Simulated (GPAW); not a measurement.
# LiBr (Fm-3m): changed settings of a GW run in GPAW, part 2 of 2

Aim: change inputs of a GW run on LiBr (Fm-3m) and see what moves.

GPAW 26.7.0; PBE and many-body steps on it, plane waves. Known limits of the many-body steps: not at the basis limit; no spin-orbit coupling.

So far. Step 4 (Wider window of levels): Against G0W0 in GPAW (6×6×6 mesh, 218 bands, screening to 175 eV, Godby-Needs plasmon pole), the gap moves by +0.000 eV. Step 6 (Treatment of q = 0): Against G0W0 in GPAW (6×6×6 mesh, 218 bands, screening to 175 eV, Godby-Needs plasmon pole), the gap moves by +0.136 eV.

**7. More bands than the file holds**

Level of this step: G0W0 on PBE, plane waves, PAW (GPAW).

run.py reads:

```python
import json
import numpy as np
from gpaw.mpi import world
from gpaw.response.g0w0 import G0W0

gw = G0W0('full.gpw',
    filename='gw',
    kpts=[0],
    bands=(2, 6),
    ecut=175,
    nbands=684,
    integrate_gamma='WS',
    ppa=True)
gw.calculate()
res = {mode: {k: v for k, v in r.items() if k != 'sigma_eskwn'}
       for mode, r in gw.all_results.items()}

if world.rank == 0:
    with open('result.json', 'w') as f:
        json.dump(res, f, default=lambda x: x.tolist())
```

The run is started by

```
$ mpirun -n 4 gpaw python run.py
```

Numbers of over 12 decimals in the logs are rounded to 6 here.

Output:

```text
Using integrator: PointIntegrator
FrequencyGridDescriptor(from 0.000+0.000j to 0.000+27.211j eV, 2 points)
Nonperiodic BCs:  [False False False]
Using integrator: PointIntegrator
FrequencyGridDescriptor(from 0.000+0.000j to 0.000+27.211j eV, 2 points)
Nonperiodic BCs:  [False False False]
  ___  _ _ _
 |   || | | |
 | | || | | |
 |__ ||_____|
 |___|

BZ k-points: Symmetries present (total): 48

  [... matrices ...]
216 k-points: 6 x 6 x 6 Monkhorst-Pack grid + [1/12,1/12,1/12]
16 k-points in the irreducible part of the Brillouin zone
       k-points in crystal coordinates                weights
   0:     0.00000000    0.00000000    0.00000000          1/216
   1:     0.16666667    0.16666667    0.00000000          6/216
   2:     0.16666667    0.16666667    0.16666667          8/216
[...]
9:     0.50000000    0.33333333   -0.16666667         12/216
          ...
  15:     0.50000000    0.50000000    0.50000000          4/216

Distributing spins, k-points and bands (1 x 1 x 4) over 4 processes
Number of blocks: 1

Quasi particle states:
k-points (IBZ indices): [0]
Band range: (2, 6)
  [... matrices ...]
Computational parameters:
Plane wave cut-off: 175 eV
Number of bands: 684
Coulomb cutoff: None
Broadening: 0.1 eV

fxc modes: GW
Kernel: RPA
Using Godby-Needs plasmon-pole approximation:
  Fitting energy: i*E0, E0 = 1.000 Hartree
Summing all q:

Calculating screened Coulomb potential
No Coulomb truncation
FrequencyGridDescriptor(from 0.000+0.000j to 0.000+27.211j eV, 2 points)
Removing empty qpoint cache files...

Calculating chi0 body with:
    Ground state adapter containing:
    Number of spins: 1
    Number of kpoints: 216
    Number of irreducible kpoints: 16
    Number of completely occupied states: 4
    Number of partially occupied states: 4
    Occupied states memory: 0.84375 M / cpu

    Linear response parametrization:
    q_c: [1.3877787807814457e-17, 1.3877787807814457e-17, 1.3877787807814457e-17]
    Number of frequency points: 2
    Planewave cutoff: 175.0
    Number of bands: 684
    Number of planewaves: 229
    Broadening (eta): 1e-06
    comm.size: 4
    kncomm.size: 4
    blockcomm.size: 1

    Memory estimate of potentially large arrays:
        chi0_wGG: 1.600372 M / cpu
Integrating chi0 body.

Symmetries of q_c:
    Direct symmetries (Uq -> q): 48
    Indirect symmetries (TUq -> q): 0
In total 48 allowed symmetries.

  [... matrices ...]
16 groups of equivalent kpoints. 92.592593% reduction.

Integral kind: response function

--- the script ended with ---
AssertionError: Increase GS-nbands or decrease chi0-nbands!
```

Elapsed: 13 s, on 4 MPI ranks of Intel Xeon 6975P-C (Granite Rapids), shared host; peak memory 0.82 GiB.

The run stopped with an error after 13 s.

The program's words: AssertionError: Increase GS-nbands or decrease chi0-nbands!

The fault put into this input: more bands than the file holds.

**8. Response cutoff of 2 eV**

Changes to run.py since step 7:

```diff
@@ -9,4 +9,4 @@
     bands=(2, 6),
-    ecut=175,
-    nbands=684,
+    ecut=2,
+    nbands=24,
     integrate_gamma='WS',
```

The run is started by

```
$ mpirun -n 4 gpaw python run.py
```

Output:

```text
Using integrator: PointIntegrator
FrequencyGridDescriptor(from 0.000+0.000j to 0.000+27.211j eV, 2 points)
Nonperiodic BCs:  [False False False]
Using integrator: PointIntegrator
FrequencyGridDescriptor(from 0.000+0.000j to 0.000+27.211j eV, 2 points)
Nonperiodic BCs:  [False False False]
  ___  _ _ _
 |   || | | |
 | | || | | |
 |__ ||_____|
 |___|

BZ k-points: Symmetries present (total): 48

  [... matrices ...]
216 k-points: 6 x 6 x 6 Monkhorst-Pack grid + [1/12,1/12,1/12]
16 k-points in the irreducible part of the Brillouin zone
       k-points in crystal coordinates                weights
   0:     0.00000000    0.00000000    0.00000000          1/216
   1:     0.16666667    0.16666667    0.00000000          6/216
   2:     0.16666667    0.16666667    0.16666667          8/216
[...]
9:     0.50000000    0.33333333   -0.16666667         12/216
          ...
  15:     0.50000000    0.50000000    0.50000000          4/216

Distributing spins, k-points and bands (1 x 1 x 4) over 4 processes
Number of blocks: 1

Quasi particle states:
k-points (IBZ indices): [0]
Band range: (2, 6)
  [... matrices ...]
Computational parameters:
Plane wave cut-off: 2 eV
Number of bands: 24
Coulomb cutoff: None
Broadening: 0.1 eV

fxc modes: GW
Kernel: RPA
Using Godby-Needs plasmon-pole approximation:
  Fitting energy: i*E0, E0 = 1.000 Hartree
Summing all q:

Calculating screened Coulomb potential
No Coulomb truncation
FrequencyGridDescriptor(from 0.000+0.000j to 0.000+27.211j eV, 2 points)
Removing empty qpoint cache files...

Calculating chi0 body with:
    Ground state adapter containing:
    Number of spins: 1
    Number of kpoints: 216
    Number of irreducible kpoints: 16
    Number of completely occupied states: 4
    Number of partially occupied states: 4
    Occupied states memory: 0.84375 M / cpu

    Linear response parametrization:
    q_c: [1.3877787807814457e-17, 1.3877787807814457e-17, 1.3877787807814457e-17]
    Number of frequency points: 2
    Planewave cutoff: 2.0
    Number of bands: 24
    Number of planewaves: 1
    Broadening (eta): 1e-06
    comm.size: 4
    kncomm.size: 4
    blockcomm.size: 1

    Memory estimate of potentially large arrays:
        chi0_wGG: 3.0517578125e-05 M / cpu
Integrating chi0 body.

Symmetries of q_c:
    Direct symmetries (Uq -> q): 48
    Indirect symmetries (TUq -> q): 0
In total 48 allowed symmetries.

  [... matrices ...]
16 groups of equivalent kpoints. 92.592593% reduction.

Integral kind: response function
Integrating chi0 head and wings.

Symmetries of q_c:
    Direct symmetries (Uq -> q): 48
    Indirect symmetries (TUq -> q): 0
In total 48 allowed symmetries.

  [... matrices ...]
16 groups of equivalent kpoints. 92.592593% reduction.

Integral kind: response function wings

Calculating chi0 body with:
    Ground state adapter containing:
    Number of spins: 1
    Number of kpoints: 216
    Number of irreducible kpoints: 16
    Number of completely occupied states: 4
    Number of partially occupied states: 4
    Occupied states memory: 0.84375 M / cpu

    Linear response parametrization:
    q_c: [0.166667, 0.166667, 1.3877787807814457e-17]
    Number of frequency points: 2
    Planewave cutoff: 2.0
    Number of bands: 24
    Number of planewaves: 1
    Broadening (eta): 1e-06
    comm.size: 4
    kncomm.size: 4
    blockcomm.size: 1

    Memory estimate of potentially large arrays:
        chi0_wGG: 3.0517578125e-05 M / cpu
Integrating chi0 body.

Symmetries of q_c:
    Direct symmetries (Uq -> q): 8
    Indirect symmetries (TUq -> q): 0
In total 8 allowed symmetries.

  [... matrices ...]
48 groups of equivalent kpoints. 77.777778% reduction.

Integral kind: response function

[... 3 further calls ...]

--- the script ended with ---
ValueError: zero-size array to reduction operation maximum which has no identity
```

Wall time 15 s (4 MPI ranks); peak memory 0.86 GiB.

The run stopped with an error after 15 s.

The program's words: ValueError: zero-size array to reduction operation maximum which has no identity

The fault put into this input: response cutoff of 2 eV.

**9. The runs together**

Times are wall times on 4 MPI ranks of Intel Xeon 6975P-C (Granite Rapids), shared host, good to a factor of about two.

```tsv
run	mesh	bands	screening cutoff (eV)	DFT gap (eV)	gap on the mesh (eV)	direct (eV)	time
base	6×6×6	218	175	4.936	7.165	7.165	2.3 min
fit frequency of the plasmon pole	6×6×6	218	175	4.936	7.082	7.082	2.3 min
wider window of levels	6×6×6	218	175	4.936	7.165	7.165	3.2 min
low response cutoff	6×6×6	218	10	4.936	6.997	6.997	78 s
treatment of q = 0	6×6×6	218	175	4.936	7.300	7.300	2.3 min
```

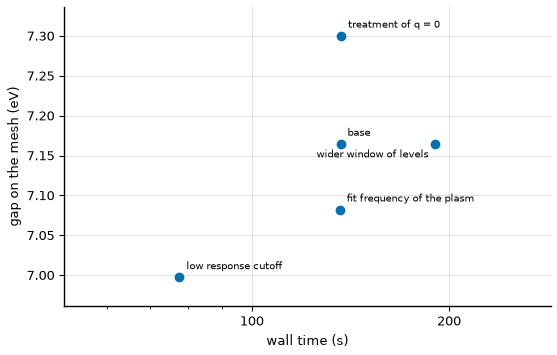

Result against wall time.

**10. Outcome**

```yaml
base: 7.165 eV
fit_frequency_of_the_plasmon_pole: 7.082 eV
wider_window_of_levels: 7.165 eV
low_response_cutoff: 6.997 eV
treatment_of_q_0: 7.300 eV
known_limits: not at the basis limit; no spin-orbit coupling
```

Fit frequency of the plasmon pole: −0.082 eV against base (keys changed: E0). Wider window of levels: no change against base (keys changed: bands). Low response cutoff: −0.167 eV against base (keys changed: ecut_chi). Treatment of q = 0: +0.136 eV against base (keys changed: integrate_gamma). Bands and cutoff are finite, so the gap is not at the basis limit. The miss can reach some tenths of an eV and take either sign; the mesh is an error of its own. These stock PAW sets were not made for GW; the filled d or f shell of Br lies in the frozen core, which bears on start and correction. In the G0W0 runs levels were corrected at 1 k point alone, so a gap called «on the mesh» is the least over those, and an edge elsewhere would be missed. The many-body steps are scalar-relativistic: spin-orbit coupling is not in them.

[Paths, hosts, dates, memory and timing lines, banners, echoed tables and standing remarks are left out of the program output.]

[Logs are printed without paths, hosts, clocks, repeated set-up lines and the standing remarks that a program may print on its own settings, such as how far it seeks lower states.]

[Runs of the session that timed out or met a known fault of the program may be left out.]

[Hosts, paths, dates, database ids (printed as entryN), source tags and the programs' standing remarks are cut or masked in the printed files.]
